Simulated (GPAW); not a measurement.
**Cu3N (Pm-3m): G0W0 with GPAW, start to end**

Wanted: ground state, empty states, screening and self-energy for Cu3N (Pm-3m).

Calculated with GPAW 26.7.0; PBE and many-body steps on it, plane waves.

The database entry behind the starting cell differs from later determinations by our own check (0.1 to 0.3 % short, probably kX units), so it need not match the best structure at ambient conditions.

**1. The structure**

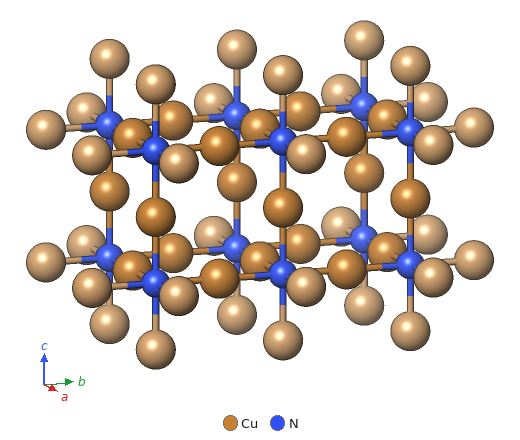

Start, viewed slightly off an axis; copper orange, nitrogen blue. 1×2×1 cells are drawn. Some periodic images of atoms are drawn too.

The cell and positions come from the Crystallography Open Database and are kept as given unless a step says otherwise.

**2. Ground state**

This step: GPAW 26.7.0; DFT, PBE, plane waves, PAW.

The ground-state density comes first.

Input file run.py:

```python
import json
import numpy as np
from gpaw.mpi import world
from ase import Atoms
from gpaw import GPAW, PW, FermiDirac

atoms = Atoms(['Cu', 'Cu', 'Cu', 'N'],
    cell=[[3.8070000000, 0.0000000000, 0.0000000000],
      [0.0000000000, 3.8070000000, 0.0000000000],
      [0.0000000000, 0.0000000000, 3.8070000000]],
    scaled_positions=[[0.5000000000, 0.0000000000, 0.0000000000],
      [0.0000000000, 0.5000000000, 0.0000000000],
      [0.0000000000, 0.0000000000, 0.5000000000],
      [0.0000000000, 0.0000000000, 0.0000000000]],
    pbc=(True, True, True))
calc = GPAW(mode=PW(600),
    xc='PBE',
    kpts={'size': (6, 6, 6), 'gamma': True},
    occupations=FermiDirac(0.001),
    nbands=-8,
    convergence={'density': 1e-6, 'bands': -3},
    maxiter=100,
    txt='gs.txt')
atoms.calc = calc
res = {'energy': atoms.get_potential_energy()}
kpts = calc.get_ibz_k_points()
res['kpts'] = kpts
res['eigenvalues'] = [calc.get_eigenvalues(kpt=k) for k in range(len(kpts))]
res['n_electrons'] = calc.get_number_of_electrons()
calc.write('gs.gpw')

if world.rank == 0:
    with open('result.json', 'w') as f:
        json.dump(res, f, default=lambda x: x.tolist())
```

Run with:

```
> mpirun -n 8 gpaw python run.py
```

Numbers of over 12 decimals in the logs are rounded to 6 here.

Log:

```text
__  _  _
 | _ |_)|_||  |
 |__||  | ||/\| - 26.7.0

Input parameters:
  mode=PW(ecut=600.0),
  convergence={'density': 1e-06, 'bands': -3},
  kpts=MonkhorstPack(size=(6, 6, 6), gamma=True),
  maxiter=100,
  nbands=-8,
  occupations=Occupations(name='fermi-dirac', width=0.001, fixmagmom=False),
  xc=XC(name='PBE')
  [... matrices ...]
Diagonalizing LCAO Hamiltonian
Converting LCAO to pw mode
   .--------.
  /|        |
 * |        |
 | |        |
 | |        |
 Cu.--------.
 |Cu       /
 N---Cu---*

Atoms  # Å, Bohr magnetons
|   | symbol |        x |        y |        z |    initial magnetic moments |
| 0 |     Cu | 1.903500 | 0.000000 | 0.000000 | ( 0.0000,  0.0000,  0.0000) |
| 1 |     Cu | 0.000000 | 1.903500 | 0.000000 | ( 0.0000,  0.0000,  0.0000) |
| 2 |     Cu | 0.000000 | 0.000000 | 1.903500 | ( 0.0000,  0.0000,  0.0000) |
| 3 |      N | 0.000000 | 0.000000 | 0.000000 | ( 0.0000,  0.0000,  0.0000) |

Unit cell  # Å
| periodic |        x |        y |        z |  lengths |    angles |
|      yes | 3.807000 | 0.000000 | 0.000000 | 3.807000 | 90.000000 |
|      yes | 0.000000 | 3.807000 | 0.000000 | 3.807000 | 90.000000 |
|      yes | 0.000000 | 0.000000 | 3.807000 | 3.807000 | 90.000000 |

Number of symmetries: 48
Symmetry operations  # r_c * U_cc + t_c -> r_c
|    | kind |            matrix            |
|  0 |  E   |  1, 0, 0,  0, 1, 0,  0, 0, 1 |
|  1 |  σ   |  1, 0, 0,  0, 1, 0,  0, 0,-1 |
|  2 |  σ   |  1, 0, 0,  0, 0, 1,  0, 1, 0 |
|  3 |  C4  |  1, 0, 0,  0, 0, 1,  0,-1, 0 |
|  4 |  C4  |  1, 0, 0,  0, 0,-1,  0, 1, 0 |
|  5 |  σ   |  1, 0, 0,  0, 0,-1,  0,-1, 0 |
|  6 |  σ   |  1, 0, 0,  0,-1, 0,  0, 0, 1 |
|  7 |  C2  |  1, 0, 0,  0,-1, 0,  0, 0,-1 |
|  8 |  σ   |  0, 1, 0,  1, 0, 0,  0, 0, 1 |
|  9 |  C2  |  0, 1, 0,  1, 0, 0,  0, 0,-1 |
| 10 |  C3  |  0, 1, 0,  0, 0, 1,  1, 0, 0 |
| 11 |  S6  |  0, 1, 0,  0, 0, 1, -1, 0, 0 |
| 12 |  S6  |  0, 1, 0,  0, 0,-1,  1, 0, 0 |
| 13 |  C3  |  0, 1, 0,  0, 0,-1, -1, 0, 0 |
| 14 |  C4  |  0, 1, 0, -1, 0, 0,  0, 0, 1 |
| 15 |  S4  |  0, 1, 0, -1, 0, 0,  0, 0,-1 |
| 16 |  C3  |  0, 0, 1,  1, 0, 0,  0, 1, 0 |
| 17 |  S6  |  0, 0, 1,  1, 0, 0,  0,-1, 0 |
| 18 |  σ   |  0, 0, 1,  0, 1, 0,  1, 0, 0 |
| 19 |  C4  |  0, 0, 1,  0, 1, 0, -1, 0, 0 |
| 20 |  C2  |  0, 0, 1,  0,-1, 0,  1, 0, 0 |
| 21 |  S4  |  0, 0, 1,  0,-1, 0, -1, 0, 0 |
| 22 |  S6  |  0, 0, 1, -1, 0, 0,  0, 1, 0 |
| 23 |  C3  |  0, 0, 1, -1, 0, 0,  0,-1, 0 |
| 24 |  S6  |  0, 0,-1,  1, 0, 0,  0, 1, 0 |
| 25 |  C3  |  0, 0,-1,  1, 0, 0,  0,-1, 0 |
| 26 |  C4  |  0, 0,-1,  0, 1, 0,  1, 0, 0 |
| 27 |  σ   |  0, 0,-1,  0, 1, 0, -1, 0, 0 |
| 28 |  S4  |  0, 0,-1,  0,-1, 0,  1, 0, 0 |
| 29 |  C2  |  0, 0,-1,  0,-1, 0, -1, 0, 0 |
| 30 |  C3  |  0, 0,-1, -1, 0, 0,  0, 1, 0 |
| 31 |  S6  |  0, 0,-1, -1, 0, 0,  0,-1, 0 |
| 32 |  C4  |  0,-1, 0,  1, 0, 0,  0, 0, 1 |
| 33 |  S4  |  0,-1, 0,  1, 0, 0,  0, 0,-1 |
| 34 |  S6  |  0,-1, 0,  0, 0, 1,  1, 0, 0 |
| 35 |  C3  |  0,-1, 0,  0, 0, 1, -1, 0, 0 |
| 36 |  C3  |  0,-1, 0,  0, 0,-1,  1, 0, 0 |
| 37 |  S6  |  0,-1, 0,  0, 0,-1, -1, 0, 0 |
| 38 |  σ   |  0,-1, 0, -1, 0, 0,  0, 0, 1 |
| 39 |  C2  |  0,-1, 0, -1, 0, 0,  0, 0,-1 |
| 40 |  σ   | -1, 0, 0,  0, 1, 0,  0, 0, 1 |
| 41 |  C2  | -1, 0, 0,  0, 1, 0,  0, 0,-1 |
| 42 |  C2  | -1, 0, 0,  0, 0, 1,  0, 1, 0 |
| 43 |  S4  | -1, 0, 0,  0, 0, 1,  0,-1, 0 |
| 44 |  S4  | -1, 0, 0,  0, 0,-1,  0, 1, 0 |
| 45 |  C2  | -1, 0, 0,  0, 0,-1,  0,-1, 0 |
| 46 |  C2  | -1, 0, 0,  0,-1, 0,  0, 0, 1 |
| 47 |  i   | -1, 0, 0,  0,-1, 0,  0, 0,-1 |

BZ-sampling:
  Number of BZ points: 216
  Number of IBZ points: 20

  Monkhorst-Pack size: [6, 6, 6]
  Monkhorst-Pack shift: [0.083333, 0.083333, 0.083333]

K-points  # in reciprocal-cell coordinates
|     |                                coordinates |     weight |
|   0 | (  0.00000000,   0.00000000,   0.00000000) | 0.00462963 |
|   1 | (  0.16666667,   0.00000000,   0.00000000) | 0.02777778 |
|   2 | (  0.16666667,   0.16666667,   0.00000000) | 0.05555556 |
|   3 | (  0.16666667,   0.16666667,   0.16666667) | 0.03703704 |
|   4 | (  0.33333333,   0.00000000,   0.00000000) | 0.02777778 |
|   5 | (  0.33333333,   0.16666667,   0.00000000) | 0.11111111 |
|   6 | (  0.33333333,   0.16666667,   0.16666667) | 0.11111111 |
|   7 | (  0.33333333,   0.33333333,   0.00000000) | 0.05555556 |
|   8 | (  0.33333333,   0.33333333,   0.16666667) | 0.11111111 |
|   9 | (  0.33333333,   0.33333333,   0.33333333) | 0.03703704 |
| ... |                                            |            |
|  19 | (  0.50000000,   0.50000000,   0.50000000) | 0.00462963 |

Plane wave coefficients: 1856
Cutoff: 600.0 eV

Spin-components: 1 (collinear spins)
Bands:           27
Projectors:      23
Spin-degeneracy: 2
Datatype:        complex128

  Storage: CPU
  Wave functions: 15_888_960 bytes (1_986_120 per core)
  Projectors: 14_123_520 bytes (1_765_440 per core)
  [... matrices ...]
Parallelization:
  kpt:    4
  domain: 2
  band:   1

Density:
  Valence electrons: 38.0
  Components: 1
  Grid points: [24 24 24]
  Charge: 0.0  # |e|

Potential:
  Grid points: [24 24 24]

species:
  Cu:
    name:    Copper
    Z:       29.0
    valence: 11
    core:    18
    charge:  0.0  # [|e|]
    compensation charges:
      type: gauss
      rc: 0.33  # [Å]
      lmax: 2
    cutoffs:
      filter: 2.06  # [Å]
      core: 2.43  # [Å]
    projectors
    | kind |    occ | energy [eV] | rcut [Å] |
    |   4s |  1.000 |      -4.609 |    1.164 |
    |   4p |  0.000 |      -0.698 |    1.164 |
    |   3d | 10.000 |      -5.039 |    1.058 |
    |    s |        |      22.603 |    1.164 |
    |    p |        |      26.513 |    1.164 |
    |    d |        |      22.172 |    1.058 |

    Using partial waves for Cu as LCAO basis

  N:
    name:    Nitrogen
    Z:       7.0
    valence: 5
    core:    2
    charge:  0.0  # [|e|]
    compensation charges:
      type: gauss
      rc: 0.18  # [Å]
      lmax: 2
    cutoffs:
      filter: 1.11  # [Å]
      core: 0.96  # [Å]
    projectors
    | kind |    occ | energy [eV] | rcut [Å] |
    |   2s |  2.000 |     -18.583 |    0.603 |
    |   2p |  3.000 |      -7.089 |    0.529 |
    |    s |        |       8.629 |    0.603 |
    |    p |        |      20.123 |    0.529 |
    |    d |        |       0.000 |    0.577 |

    Using partial waves for N as LCAO basis

Reference energy: -136546.077028  # eV

eigensolver:
  PPCG
  Converge bands: -3
  niter=2

density mixing:
  MSR1-Mixer
  Pratt-step length: 0.05
  Maximum mixing coefficient: 0.75
  Old densities: 10
  SVD Regularization: 0.005
  Good broyden scale: 1.0
  Trust region scale: 1.0
  Backstep threshold: 4.0
  History deletion threshold: 6.0
  Fourier metric: weight=20.0, sigma=0.015

occupation numbers:
  Fermi-Dirac:
    width: 0.0010  # eV

poisson solver:
  ecut: 4800.0  # eV

xc functional:
  name: PBE with 2 nearest neighbor stencil

Initialization done in: 2.517 s

convergence criteria:
- Maximum integral of absolute [dens]ity change: 1e-06 electrons / valence electron
- Maximum [total energy] change in last 3 cyles: 0.0005 eV / valence electron
- Maximum integral of absolute [eigenst]ate change: 4e-08 eV^2 / valence electron
maximum number of iterations: 100

SCF iterations
|iter     |     time |      energy | eigst |  dens |
|iter:   1|  |  -22.515483 | +0.55 |       |
|iter:   2|  |  -20.636700 | -1.32 | -0.91 |
|iter:   3|  |  -18.093261 | -0.78 | -1.05 |
|iter:   4|  |  -18.017805 | -2.25 | -1.66 |
|iter:   5|  |  -17.982481 | -2.75 | -1.86 |
|iter:   6|  |  -17.981038 | -4.05 | -2.63 |
|iter:   7|  |  -17.981053c| -5.36 | -3.24 |
|iter:   8|  |  -17.981067c| -5.65 | -3.59 |
|iter:   9|  |  -17.981067c| -7.48c| -4.35 |
|iter:  10|  |  -17.981067c| -8.03c| -4.72 |
|iter:  11|  |  -17.981067c| -9.13c| -5.79 |
|iter:  12|  |  -17.981067c| -9.58c| -6.11c|

Converged in 12 steps
SCF loop duration: 3.808 s (0.317 s/step)
Energy contributions relative to reference atoms: (reference = -136546.077028)
  [... matrices ...]
Energy contributions:
  Kinetic:         -16.030945
  Coulomb:           9.392252
  Zero:              0.124620
  External:          0.000000
  Xc:              -11.466993
  Entropy:          -0.000000
  Spinorbit:         0.000000
  ----------------------------
  Free energy:     -17.981067
  Extrapolated:    -17.981067

dipole moment: (-25.932685, -25.932685, -25.932685)  # |e|*Ang

Fermi level: 5.691
Eigenvalues  # (at kpt = [0.000, 0.000, 0.000])
| band index |      eig [eV] | occ [0-2] |
|          0 |       -11.336 |     2.000 |
|        ... |               |           |
|         11 |         2.998 |     2.000 |
|         12 |         3.183 |     2.000 |
|         13 |         3.183 |     2.000 |
|         14 |         3.183 |     2.000 |
|         15 |         3.715 |     2.000 |
|         16 |         3.715 |     2.000 |
|         17 |         3.715 |     2.000 |
|         18 |         3.758 |     2.000 |
|         19 |         6.565 |     0.000 |
|         20 |        10.857 |     0.000 |
|         21 |        10.857 |     0.000 |
|         22 |        12.158 |     0.000 |
|         23 |        12.158 |     0.000 |
|         24 |        12.158 |     0.000 |
|         25 |        17.822 |     0.000 |
|         26 |        17.822 |     0.000 |

Gap: 0.170 eV
Transition (v -> c):
  (s=0, k=19, n=18, [0.50, 0.50, 0.50]) -> (s=0, k=16, n=19, [0.50, 0.50, 0.00])
Direct/indirect transitions are different
Direct gap: 0.715 eV
Transition at: (s=0, k=18, n=18, [0.50, 0.50, 0.33])
# Writing to gs.gpw (mode='')
  [... matrices ...]
```

The job ended after 8.5 s (8 MPI ranks of Intel Xeon 6975P-C (Granite Rapids), shared host; peak memory 1.3 GiB; 65 s of CPU time).

This step gave:

```
total energy               : -17.98 eV
gap                        : 0.1697 eV
k of the valence top       : 0.5, 0.5, 0.5
k of the conduction bottom : 0.5, 0.5, 0
least direct gap           : 0.7155 eV
```

The gap is indirect, with the least direct gap 0.55 eV higher.

**3. Bands along the symmetry lines**

Levels along a band path, at the cheap level, show where the edges lie and whether the meshes to come will hold them.

Input file run.py:

```python
import json
import numpy as np
from gpaw.mpi import world
from gpaw import GPAW

path = [[0.000000, 0.000000, 0.000000],
    [0.000000, 0.062500, 0.000000],
    [0.000000, 0.125000, 0.000000],
    [0.000000, 0.187500, 0.000000],
    [0.000000, 0.250000, 0.000000],
    [0.000000, 0.312500, 0.000000],
    [0.000000, 0.375000, 0.000000],
    [0.000000, 0.437500, 0.000000],
    [0.000000, 0.500000, 0.000000],
    [0.062500, 0.500000, 0.000000],
    [0.125000, 0.500000, 0.000000],
    [0.187500, 0.500000, 0.000000],
    [0.250000, 0.500000, 0.000000],
    [0.312500, 0.500000, 0.000000],
    [0.375000, 0.500000, 0.000000],
    [0.437500, 0.500000, 0.000000],
    [0.500000, 0.500000, 0.000000],
    [0.437500, 0.437500, 0.000000],
    [0.375000, 0.375000, 0.000000],
    [0.312500, 0.312500, 0.000000],
    [0.250000, 0.250000, 0.000000],
    [0.187500, 0.187500, 0.000000],
    [0.125000, 0.125000, 0.000000],
    [0.062500, 0.062500, 0.000000],
    [0.000000, 0.000000, 0.000000],
    [0.062500, 0.062500, 0.062500],
    [0.125000, 0.125000, 0.125000],
    [0.187500, 0.187500, 0.187500],
    [0.250000, 0.250000, 0.250000],
    [0.312500, 0.312500, 0.312500],
    [0.375000, 0.375000, 0.375000],
    [0.437500, 0.437500, 0.437500],
    [0.500000, 0.500000, 0.500000],
    [0.437500, 0.500000, 0.437500],
    [0.375000, 0.500000, 0.375000],
    [0.312500, 0.500000, 0.312500],
    [0.250000, 0.500000, 0.250000],
    [0.187500, 0.500000, 0.187500],
    [0.125000, 0.500000, 0.125000],
    [0.062500, 0.500000, 0.062500],
    [0.000000, 0.500000, 0.000000],
    [0.500000, 0.500000, 0.500000],
    [0.500000, 0.500000, 0.437500],
    [0.500000, 0.500000, 0.375000],
    [0.500000, 0.500000, 0.312500],
    [0.500000, 0.500000, 0.250000],
    [0.500000, 0.500000, 0.187500],
    [0.500000, 0.500000, 0.125000],
    [0.500000, 0.500000, 0.062500],
    [0.500000, 0.500000, 0.000000]]
calc = GPAW('gs.gpw').fixed_density(kpts=path,
    symmetry='off',
    nbands=29,
    convergence={'bands': 25},
    txt='bands.txt')
res = {}
kpts = calc.get_ibz_k_points()
res['kpts'] = kpts
res['eigenvalues'] = [calc.get_eigenvalues(kpt=k) for k in range(len(kpts))]
res['n_electrons'] = calc.get_number_of_electrons()

if world.rank == 0:
    with open('result.json', 'w') as f:
        json.dump(res, f, default=lambda x: x.tolist())
```

Run with:

```
> mpirun -n 8 gpaw python run.py
```

Log:

```text
Diagonalizing LCAO Hamiltonian
Converting LCAO to pw mode
convergence criteria:
- Maximum integral of absolute [eigenst]ate change: 4e-08 eV^2 / valence electron
maximum number of iterations: 100

SCF iterations
|iter     |     time |      energy | eigst |  dens |
|iter:   1|  |             | +0.38 |       |
|iter:   2|  |             | -0.49 |       |
|iter:   3|  |             | -1.12 |       |
|iter:   4|  |             | -3.84 |       |
|iter:   5|  |             | -5.10 |       |
|iter:   6|  |             | -6.14 |       |
|iter:   7|  |             | -7.10 |       |
|iter:   8|  |             | -7.97c|       |
SCF steps: 8
  __  _  _
 | _ |_)|_||  |
 |__||  | ||/\| - 26.7.0

Input parameters:
  mode=PW(ecut=600.0),
  convergence={'bands': 25},
  gpts=array([24, 24, 24]),
  kpts=KPoints(kpts=array([[0.    , 0.    , 0.    ],
         [0.    , 0.0625, 0.    ],
         [0.    , 0.125 , 0.    ],
         [0.    , 0.1875, 0.    ],
         [0.    , 0.25  , 0.    ],
         [0.    , 0.3125, 0.    ],
         [0.    , 0.375 , 0.    ],
         [0.    , 0.4375, 0.    ],
[...]
[0.0625, 0.5   , 0.    ],
[...]
[0.1875, 0.5   , 0.    ],
[...]
[0.3125, 0.5   , 0.    ],
[...]
[0.4375, 0.5   , 0.    ],
[...]
[0.4375, 0.4375, 0.    ],
[...]
[0.3125, 0.3125, 0.    ],
[...]
[0.1875, 0.1875, 0.    ],
[...]
[0.0625, 0.0625, 0.    ],
[...]
[0.0625, 0.0625, 0.0625],
[...]
[0.1875, 0.1875, 0.1875],
[...]
[0.3125, 0.3125, 0.3125],
[...]
[0.4375, 0.4375, 0.4375],
[...]
[0.4375, 0.5   , 0.4375],
[...]
[0.3125, 0.5   , 0.3125],
[...]
[0.1875, 0.5   , 0.1875],
[...]
[0.0625, 0.5   , 0.0625],
[...]
[0.5   , 0.5   , 0.4375],
[...]
[0.5   , 0.5   , 0.3125],
         [0.5   , 0.5   , 0.25  ],
         [0.5   , 0.5   , 0.1875],
         [0.5   , 0.5   , 0.125 ],
         [0.5   , 0.5   , 0.0625],
         [0.5   , 0.5   , 0.    ]])),
  maxiter=100,
  nbands=29,
  occupations=Occupations(name='fermi-dirac', width=0.001, fixmagmom=False),
  parallel={},
  symmetry=Symmetry(point_group=False, time_reversal=False),
  xc=XC(name='PBE')
```

Run time: 9 s. Hardware: 8 MPI ranks; peak memory 1.5 GiB.

This step gave:

| Item | Value |
| --- | --- |
| gap | 0.1697 eV |
| k of the valence top | 0.5, 0.5, 0.5 |
| k of the conduction bottom | 0.5, 0.5, 0 |
| least direct gap | 0.7034 eV |

The gap is 0.170 eV, as in the run before at this level.

Electronic bands along the path, in eV, zero at the top of the highest filled band:

| point | band 16 | band 17 | band 18 | band 19 | band 20 | band 21 | band 22 | band 23 |
| --- | --- | --- | --- | --- | --- | --- | --- | --- |
| Γ | -1.84 | -1.84 | -1.84 | -1.79 | 1.01 | 5.31 | 5.31 | 6.61 |
| X | -2.19 | -1.84 | -1.42 | -1.42 | 1.58 | 3.35 | 6.80 | 7.21 |
| M | -2.15 | -1.08 | -1.08 | -0.69 | 0.17 | 3.57 | 4.85 | 4.85 |
| Γ | -1.84 | -1.84 | -1.84 | -1.79 | 1.01 | 5.31 | 5.31 | 6.61 |
| R | -1.88 | 0.00 | 0.00 | 0.00 | 0.78 | 0.78 | 0.78 | 6.15 |
| X | -2.19 | -1.84 | -1.42 | -1.42 | 1.58 | 3.35 | 6.80 | 7.21 |
| jump to R | -1.88 | 0.00 | 0.00 | 0.00 | 0.78 | 0.78 | 0.78 | 6.15 |
| M | -2.15 | -1.08 | -1.08 | -0.69 | 0.17 | 3.57 | 4.85 | 4.85 |

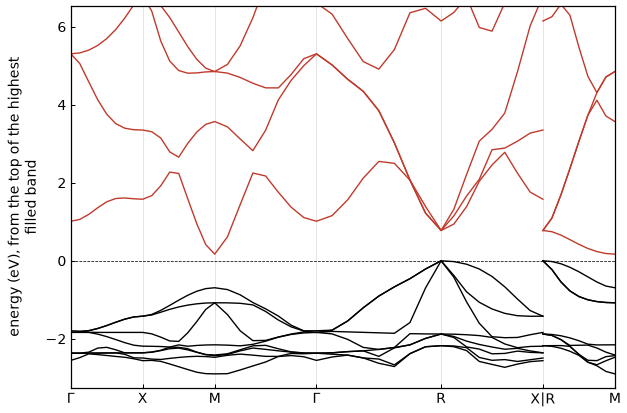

Electronic bands along the path; lines of filled and empty bands in two colours.

**4. Empty states on the mesh, 4×4×4 mesh, 300 bands**

The sums over transitions need many empty states on a uniform mesh; this step solves for them.

Input file run.py:

```python
import json
import numpy as np
from gpaw.mpi import world
from gpaw import GPAW

calc = GPAW('gs.gpw').fixed_density(kpts={'size': (4, 4, 4), 'gamma': True},
    parallel={'domain': 1, 'band': 1},
    txt='nscf.txt')
calc.diagonalize_full_hamiltonian(nbands=300)
calc.write('full.gpw', mode='all')
res = {}
kpts = calc.get_ibz_k_points()
res['kpts'] = kpts
res['eigenvalues'] = [calc.get_eigenvalues(kpt=k) for k in range(len(kpts))]
res['n_electrons'] = calc.get_number_of_electrons()

if world.rank == 0:
    with open('result.json', 'w') as f:
        json.dump(res, f, default=lambda x: x.tolist())
```

Run with:

```
> mpirun -n 8 gpaw python run.py
```

Log:

```text
Diagonalizing LCAO Hamiltonian
Converting LCAO to pw mode
convergence criteria:
- Maximum integral of absolute [eigenst]ate change: 4e-08 eV^2 / valence electron
maximum number of iterations: 100

SCF iterations
|iter     |     time |      energy | eigst |  dens |
|iter:   1|  |             | +0.15 |       |
|iter:   2|  |             | -1.33 |       |
|iter:   3|  |             | -3.15 |       |
|iter:   4|  |             | -4.32 |       |
|iter:   5|  |             | -5.54 |       |
|iter:   6|  |             | -6.57 |       |
|iter:   7|  |             | -7.47c|       |
SCF steps: 7
  __  _  _
 | _ |_)|_||  |
 |__||  | ||/\| - 26.7.0

Input parameters:
  mode=PW(ecut=600.0),
  convergence={'density': 1e-06, 'bands': -3},
  gpts=array([24, 24, 24]),
  kpts=MonkhorstPack(size=(4, 4, 4), gamma=True),
  maxiter=100,
  nbands=27,
  occupations=Occupations(name='fermi-dirac', width=0.001, fixmagmom=False),
  parallel={'domain': 1, 'band': 1},
  xc=XC(name='PBE')
Matrix size: 1839x1839
# Writing to full.gpw (mode='all')
  [... matrices ...]

timing:  # [seconds]
  Total: 12.024  # ━━━━━━━━━━━━━━━━━━━━━━━━━━━━━━━━━━━━━━━━━━━━━━━━━━━━━━━━━━
```

Wall time 19 s (8 MPI ranks); peak memory 3.1 GiB.

This step gave:

```yaml
gap: 0.1697 eV
k_of_the_valence_top: 0.5, 0.5, 0.5
k_of_the_conduction_bottom: 0.5, 0.5, 0
least_direct_gap: 0.7034 eV
k_points_computed: 10
lowest_point_of_the_top_converged_band_above_the_valence_top: 160.3679 eV
```

On this mesh the gap is 0.170 eV.

(Continued in part 2 of 2.)

[Paths, hosts, dates, memory and timing lines, banners, echoed tables and standing remarks are left out of the program output.]

[Logs are printed without paths, hosts, clocks, repeated set-up lines and the standing remarks that a program may print on its own settings, such as how far it seeks lower states.]

[Runs of the session that timed out or met a known fault of the program may be left out.]

[Hosts, paths, dates, database ids (printed as entryN), source tags and the programs' standing remarks are cut or masked in the printed files.]
